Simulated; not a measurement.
**Run report: SrZn, single-point calculation**

The run: single-point calculation of SrZn (8 atoms in the cell). Method and program: DFT r2SCAN, scalar-relativistic, plane waves, PAW, no spin polarisation.

The structure derives from a Materials Project entry.

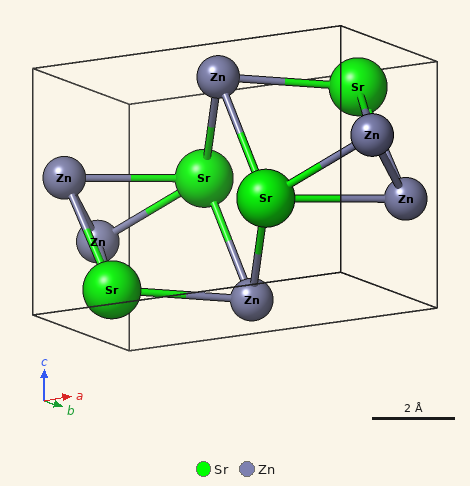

The structure as given in the input (ball-and-stick view of the cell of the calculation, seen at an oblique angle). An atom can appear more than once, as a periodic image.

**The input**
```yaml
crystal:
  lattice:
    - [8.88339007, 0.0, 0.0]
    - [0.0, 4.54911253, 0.0]
    - [0.0, 0.0, 6.23291024]
  atoms:
    - { symbol: Sr, position: [0.67837528, 0.25, 0.39229659] }
    - { symbol: Sr, position: [0.32162472, 0.75, 0.60770341] }
    - { symbol: Sr, position: [0.82162472, 0.75, 0.89229659] }
    - { symbol: Sr, position: [0.17837528, 0.25, 0.10770341] }
    - { symbol: Zn, position: [0.52381907, 0.25, 0.91107457] }
    - { symbol: Zn, position: [0.47618093, 0.75, 0.08892543] }
    - { symbol: Zn, position: [0.97618093, 0.75, 0.41107457] }
    - { symbol: Zn, position: [0.02381907, 0.25, 0.58892543] }
basis:
  ecutwfc: 500
  fft_grid_basis: typed
kpoints:
  mp_grid: { grid: [4, 8, 6] }
hamiltonian:
  xc: r2scan
  pseudopotentials: { kind: paw }
scf:
  occupations: { method: gaussian, width: 0.05 }
output:
  forces: true
  stress: true
  eigenvalues: true
  bader: true
  write_density: true
  volumetric_format: npy
  elf: true
```

Launched with:
```bash
dft run input.yaml --threads 2 --pin off --max-ram 4096MiB --backend cpu --events-out ev --progress --plain --runs-dir out
```

**The program's output**
```
Engine: dft, aarch64-unknown-linux-gnu
Pseudopotentials: kind: paw
Pseudopotential: Sr, paw, valence charge 10, recommended cutoff 500 eV (meta_gga), Sr.paw
Pseudopotential: Zn, paw, valence charge 12, recommended cutoff 500 eV (meta_gga), Zn.paw
Functional definition: r2SCAN
  parameter k0 = 0.174
  parameter k1 = 0.065
  parameter a1 = 4.9479
  exchange = r2scan_x(k0 = k0, k1 = k1, a1 = a1)
  correlation = r2scan_c
Crystal: 8 atoms, lattice volume = 251.882 Å³
Basis set: ecut = 500 eV, 6411 PW (Γ), exchange–correlation on 288×144×192 points (64 copies of the dense FFT grid, shifted against one another)
Bands: 53, of which v1, the nominal top of the filled ones, is band 44 counted from 1 (43 counted from 0)
Symmetry: 8 space group operations
Space group: Pnma (ITA 62), of the structure as read, at distance tolerance 6.3e-5 Å
k-points: 60 of 192
Non-local potential: Sr, projectors of the file, l = 0: 3, l = 1: 2, l = 2: 2
Non-local potential: Zn, projectors of the file, l = 0: 2, l = 1: 2, l = 2: 3, l = 3: 1
PAW form: soft (Blöchl's): semilocal exchange-correlation on the pseudo side does not see the compensation charge
PAW frozen core: Sr, regenerated for the run's functional (the file was generated under x = pbe(κ = 0.804, μ = 0.2195149727645171), c = pbe(β = 0.06672455060314922))
PAW frozen core: Zn, regenerated for the run's functional (the file was generated under x = pbe(κ = 0.804, μ = 0.2195149727645171), c = pbe(β = 0.06672455060314922))
PAW one-centre angular grid: Sr, 302 points (default); XC on 160 Gauss nodes
PAW one-centre angular grid: Zn, 590 points (default); XC on 261 of its mesh's 2673 points in the sphere
Initial density: superposition of atomic densities (neutral atoms: chi_scale 0, normalization atom), corrected by the library's trained network
Initial wavefunctions: pseudopotential atomic-orbital guess
Functional: x = r2scan, c = r2scan; τ floored in thin density (d = 2e-4 eV/Å³)
SCF iter   1: F=—  HF=-27524.702045 eV  |F-HF|=—  |Δ(HF+E_count)|=         —  Δρ=1.11e-2  dr2=2.70e-1  dr2_τ=1.64e-2  ethr=1.77e-3  ⟨swp⟩=15.1  Hψ=19180  notcnv=0  defer=4
preconditioner: auto → Kerker (q_TF=auto, 2.290 Å⁻¹)  [metal: Δε(μ)=0.033 eV  Ē_g=11.462 eV  σ=0.050 eV  W_gap=0.33  n_scr=52 (ndim 8)  ℏωp=20.9 eV  f_vac=0.000  D(μ)=5.73/eV (n_scr^D=38)]
SCF iter   2: F=—  HF=-27524.809273 eV  |F-HF|=—  |Δ(HF+E_count)|=   1.07e-1  Δρ=2.60e-3  dr2=4.48e-2  dr2_τ=1.17e-3  ethr=3.07e-4  ⟨swp⟩=2.7  Hψ=5893  notcnv=0  defer=138
SCF iter   3: F=—  HF=-27524.798915 eV  |F-HF|=—  |Δ(HF+E_count)|=   1.04e-2  Δρ=2.50e-3  dr2=3.81e-2  dr2_τ=3.39e-4  ethr=5.09e-5  ⟨swp⟩=2.0  Hψ=5124  notcnv=0  defer=138
SCF iter   4: F=—  HF=-27524.795093 eV  |F-HF|=—  |Δ(HF+E_count)|=   3.82e-3  Δρ=9.31e-4  dr2=7.83e-3  dr2_τ=6.56e-5  ethr=4.33e-5  ⟨swp⟩=2.0  Hψ=3522  notcnv=0  defer=138
SCF iter   5: F=—  HF=-27524.794475 eV  |F-HF|=—  |Δ(HF+E_count)|=   6.18e-4  Δρ=3.11e-4  dr2=5.51e-4  dr2_τ=6.05e-6  ethr=8.90e-6  ⟨swp⟩=2.1  Hψ=4217  notcnv=0  defer=132
SCF iter   6: F=—  HF=-27524.794524 eV  |F-HF|=—  |Δ(HF+E_count)|=   4.87e-5  Δρ=7.31e-5  dr2=1.89e-5  dr2_τ=3.71e-7  ethr=6.26e-7  ⟨swp⟩=2.6  Hψ=5379  notcnv=0  defer=132
SCF iter   7: F=—  HF=-27524.794615 eV  |F-HF|=—  |Δ(HF+E_count)|=   9.09e-5  Δρ=2.16e-5  dr2=2.14e-6  dr2_τ=1.62e-7  ethr=2.15e-8  ⟨swp⟩=2.0  Hψ=5450  notcnv=0  defer=132
SCF iter   8: F=—  HF=-27524.794616 eV  |F-HF|=—  |Δ(HF+E_count)|=   1.30e-6  Δρ=8.17e-6  dr2=2.71e-7  dr2_τ=2.15e-8  ethr=2.43e-9  ⟨swp⟩=2.0  Hψ=5451  notcnv=0  defer=132
SCF iter   9: F=-27524.794616 eV  HF=-27524.794616 eV  |F-HF|=2.44e-8  |Δ(HF+E_count)|=   2.09e-7  Δρ=2.71e-6  dr2=2.90e-8  dr2_τ=5.50e-10  ethr=1.14e-10  ⟨swp⟩=14.7  Hψ=16112  notcnv=0
SCF 1 converged in 9 iterations: F = -27524.794616 eV  dr2 = 2.90e-8
  greatest PAW one-centre occupation: 0.989 electrons in one spin orbital (limit 2), on the Sr atom at site 3 (counted from 0), in its partial waves of l = 0
SCF converged after 9 iterations
Free energy (F): -27524.794616 eV
Harris-Foulkes:  -27524.794616 eV  (|F-HF|=2.44e-8)
Internal energy: -27524.787230 eV  (E = F + TS)
E sigma→0 (E₀):  -27524.790923 eV
Entropy (-TS):   -0.007386 eV (-0.923 meV/atom)
Fermi energy:    7.002790 eV
--- Per-component energies (eV) ---
  E_band       = -467.728331
  E_kinetic    = 1495.600486
  E_local      = -11089.581190  (includes V_loc(G=0)·N_el)
  E_nonlocal   = 3255.311289
  E_hartree    = 4256.324750
  E_xc         = -1146.012569
  E_vxc        = -921.255929  (∫ρ·V_xc dr)
  E_paw        = -18241.157809  (= ΣΔE_a)
  E_vpaw       = -1771.526010  (= ΣTr[D̂ρ^β])
  E_aug_tail   = -0.000198  (compensation charges beyond the density's cutoff)
  E_vtau       = 51.077534  (kinetic-family band-sum trace: ∫τ·v_τ [+ j·A + Jᵃ·Aᵃ] dr)
  E_ewald      = -6053.957367
  E_core_change = -1.314621  (= ΣΔE_core)
  E_smearing   = -0.007386  (= −TS)
  E_closure    = -0.000000  (closes the sum)
  Σ components = -27524.794616   (vs F -27524.794616, Δ=0.00e0)
--- Forces (eV/Å), atoms counted from 1 ---
  atom   1  Sr     0.00717793     0.00000000     0.00651945
  atom   2  Sr    -0.00717793    -0.00000000    -0.00651945
  atom   3  Sr    -0.00717793     0.00000000     0.00651945
  atom   4  Sr     0.00717793    -0.00000000    -0.00651945
  atom   5  Zn    -0.01712840    -0.00000000     0.01913772
  atom   6  Zn     0.01712840     0.00000000    -0.01913772
  atom   7  Zn     0.01712840    -0.00000000     0.01913772
  atom   8  Zn    -0.01712840     0.00000000    -0.01913772
  max |Σ_I F_I| component: 6.94e-18 eV/Å
--- Stress (GPa, compression-positive) ---
       -0.250705      -0.000000       0.000000
       -0.000000       0.270713       0.000000
        0.000000       0.000000      -0.067318
  P = ⅓ Tr σ = -0.0158 GPa (-0.158 kbar)
--- Band table (eV; the first three rows and the last of 60) ---
  k-point 0: bands = ["-30.4130", "-30.4039", "-30.3926", "-30.3858", "-11.9393", "-11.9150", "-11.8358", "-11.8284", "-11.8241", "-11.7911", "-11.7610", "-11.7421", "-11.7240", "-11.7133", "-11.7106", "-11.6915", "-0.6796", "-0.6466", "-0.5206", "-0.5046", "-0.4825", "-0.4797", "-0.4268", "-0.4163", "-0.3203", "-0.3129", "-0.2801", "-0.2510", "-0.2056", "-0.1922", "-0.1286", "-0.1268", "-0.1237", "-0.1003", "-0.0304", "-0.0258", "0.4194", "1.3421", "4.2267", "4.6628", "5.4883", "6.2914", "6.5102", "7.0591", "7.1885", "7.5291", "7.8717", "7.9443", "9.1160", "9.4808", "9.6023", "9.6262", "9.9464"]
  k-point 1: bands = ["-30.4117", "-30.4027", "-30.3939", "-30.3870", "-11.9372", "-11.9056", "-11.8478", "-11.8227", "-11.8113", "-11.7857", "-11.7677", "-11.7479", "-11.7228", "-11.7187", "-11.7160", "-11.6957", "-0.6737", "-0.6472", "-0.5198", "-0.5059", "-0.4819", "-0.4795", "-0.4255", "-0.4160", "-0.3211", "-0.3146", "-0.2792", "-0.2540", "-0.2067", "-0.1946", "-0.1283", "-0.1249", "-0.1240", "-0.1019", "-0.0300", "-0.0260", "0.5103", "1.3316", "4.3755", "4.4966", "4.9951", "6.1825", "7.1558", "7.1783", "7.2305", "7.6803", "7.7716", "7.8832", "8.9419", "9.6238", "9.6372", "9.6980", "9.9258"]
  k-point 2: bands = ["-30.4079", "-30.3994", "-30.3977", "-30.3903", "-11.9273", "-11.8777", "-11.8756", "-11.8071", "-11.7951", "-11.7814", "-11.7710", "-11.7639", "-11.7308", "-11.7277", "-11.7200", "-11.7078", "-0.6625", "-0.6493", "-0.5173", "-0.5092", "-0.4805", "-0.4792", "-0.4220", "-0.4160", "-0.3223", "-0.3185", "-0.2762", "-0.2618", "-0.2078", "-0.2003", "-0.1273", "-0.1248", "-0.1196", "-0.1063", "-0.0289", "-0.0266", "0.7543", "1.2582", "4.1967", "4.4069", "4.8076", "5.9174", "7.2010", "7.5223", "7.5435", "7.8291", "7.9902", "8.1467", "8.5230", "9.4062", "9.6645", "9.7506", "10.0357"]
  k-point 59: bands = ["-30.3965", "-30.3965", "-30.3965", "-30.3965", "-11.9229", "-11.9229", "-11.9229", "-11.9229", "-11.7809", "-11.7809", "-11.7809", "-11.7809", "-11.7172", "-11.7172", "-11.7172", "-11.7172", "-0.6829", "-0.6829", "-0.6829", "-0.6829", "-0.4479", "-0.4479", "-0.4479", "-0.4479", "-0.2873", "-0.2873", "-0.2873", "-0.2873", "-0.1341", "-0.1341", "-0.1341", "-0.1341", "0.0684", "0.0684", "0.0684", "0.0684", "2.7091", "2.7091", "2.7091", "2.7091", "5.8766", "5.8766", "5.8766", "5.8766", "7.5293", "7.5293", "7.5293", "7.5293", "8.4129", "8.4129", "8.4129", "8.4129", "11.0269"]
--- Bader charges: 8 sites ---
  site symbol  charge [e]  shift [e]
     0     Sr      1.2392     0.0000
     1     Sr      1.2392     0.0000
     2     Sr      1.2392     0.0000
     3     Sr      1.2392     0.0000
     4     Zn     -1.2392     0.0000
     5     Zn     -1.2392     0.0000
     6     Zn     -1.2392     0.0000
     7     Zn     -1.2392     0.0000
  estimated error of the sums over rays = 6.9e-4 e
```

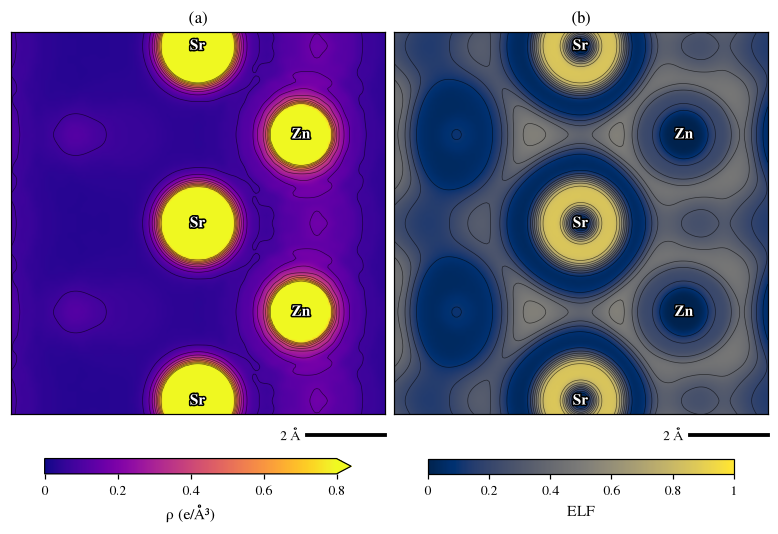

(a) valence electron density; (b) ELF on the (001) plane of the conventional cell. Atoms in the plane: Sr and Zn. Sr–Zn (3.49 Å): ρ is about 0.08 e/Å³ halfway; the ELF is about 0.20 at the midpoint (no shared electron pair). Away from the nuclei the density in this plane falls to 0.03 e/Å³ at its lowest. The strong features right at Sr lie inside the PAW spheres (semicore, d or f shells) and say nothing about bonding. In a PAW calculation such maps are meaningful between the atoms, not at the nuclei.

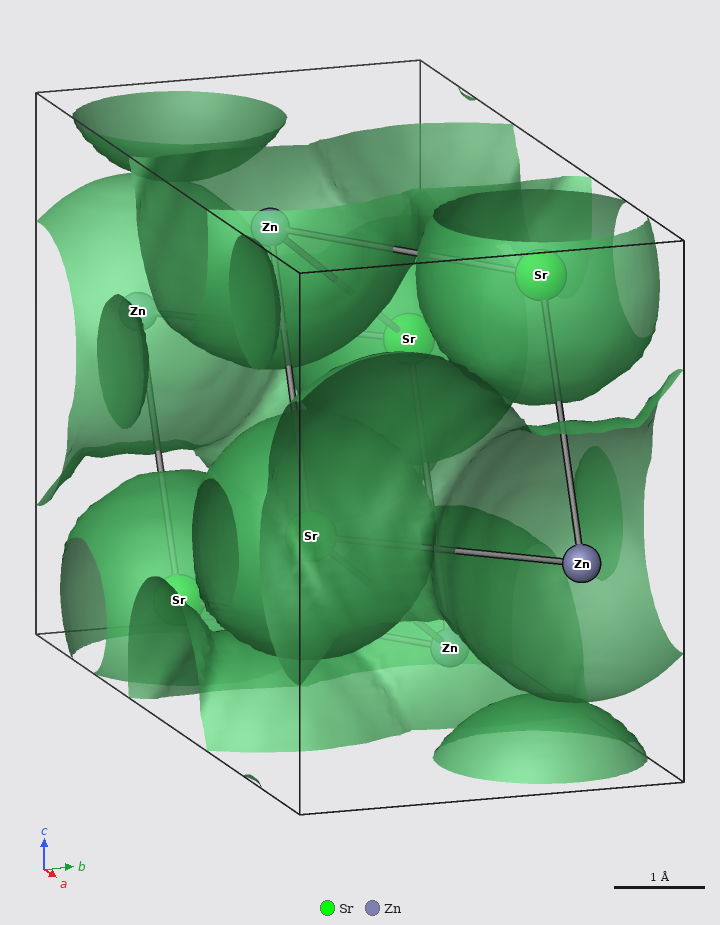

Isosurface of the valence charge density (pseudo) at 0.1 e/Å³ (green), seen slightly off an axis. Sticks mark near contacts. The outline is the cell set on symmetry axes. At this value the density is joined into chains; it holds about 90 % of the electrons treated as valence (semicore included). It is pinched off along the Sr–Zn (3.30 Å), Sr–Zn (3.46 Å) and Sr–Zn (3.51 Å) contacts. On the grid the lowest density along these lines, outside the cores, is 0.25 e/Å³ (Zn–Zn, 2.57 Å), 0.09 e/Å³ (Sr–Zn, 3.30 Å), 0.08 e/Å³ (Sr–Zn, 3.46 Å) and 0.07 e/Å³ (Sr–Zn, 3.51 Å).

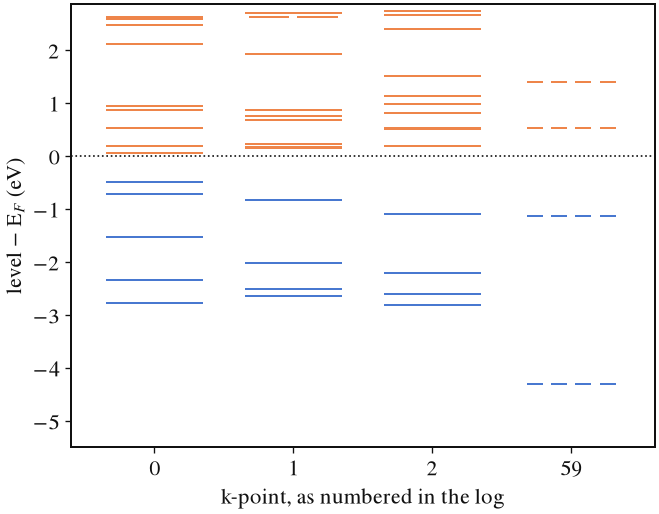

Kohn–Sham levels near the Fermi level (dotted) at the few k-points that the log prints; levels within 0.02 eV of each other stand side by side. The system is metallic on the full mesh.

**Summary**

- outcome: converged
- space group (tolerance 0.01 Å): Pnma (62)
- electrons treated: 88
- free energy: −27524.7946 eV
- Fermi energy: 7.003 eV
- gap on the k-point mesh: none (metallic)
- pressure: −0.02 GPa
- largest force (length of the vector): 0.026 eV/Å
- hardware: 2 threads of Arm Neoverse N1, 98 GiB of memory available, shared host
- wall time: 3.2 min (CPU time 6.3 min)
- peak memory: 1.4 GiB
